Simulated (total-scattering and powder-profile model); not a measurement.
# Thermal motion in the pair distribution function of MnAs₂O₆

MnAs₂O₆, trigonal, space group P3̄1m (No. 162), a = 4.813 Å and c = 4.682 Å (computed by DFT). G(r) was computed for neutrons from the same positions with three strengths of thermal motion, and cut at Q = 40 Å⁻¹.

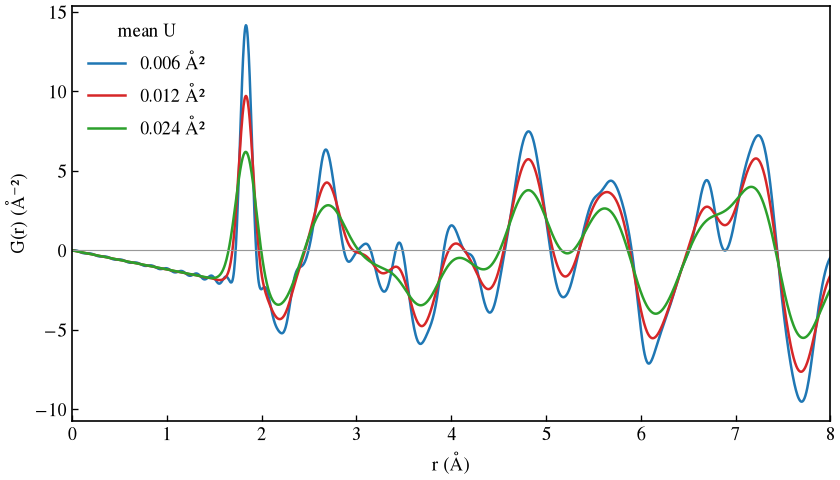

The highest peak shown, at 1.84 Å, sinks from 14.2 to 6.2 Å⁻² as the mean square displacement of the atoms (along one direction) goes from 0.006 to 0.024 Å². A pair's distance spreads by the displacements of both atoms, so its peak has the variance Uᵢ + Uⱼ; the number of pairs, and with it the area, stays. The model lets near neighbours move partly together, which keeps the first peaks sharper than the far ones. The run says nothing on whether this crystal structure is the stable one.
